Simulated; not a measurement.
# Cu₃N: electron bands

Cu₃N in the cubic space group Pm3̄m, a = 3.807 Å. The plot shows bands taken from a PBEsol calculation with spin–orbit coupling by the program (a plane-wave cutoff of 420 eV and 6 × 6 × 6 k-points). Dots are the computed points. Zero is the top of the valence band.

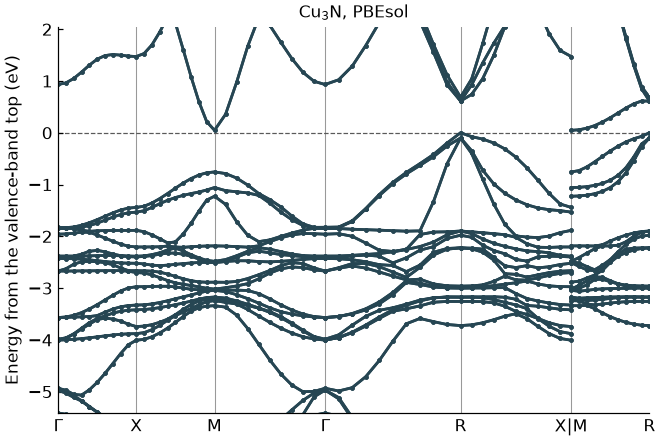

On the lines shown, the highest filled state is at R, the lowest empty one at M. That makes an indirect gap of 0.05 eV. Vertical transitions start at 0.61 eV, at R.

Run time: 5 min on 4 threads of Arm Neoverse V1, shared host (SCF, optical response and bands, PBEsol, spin-orbit, Cu3N, 4 atoms, k-mesh 6×6×6, cutoff 420 eV, dense mesh 10×10×10).
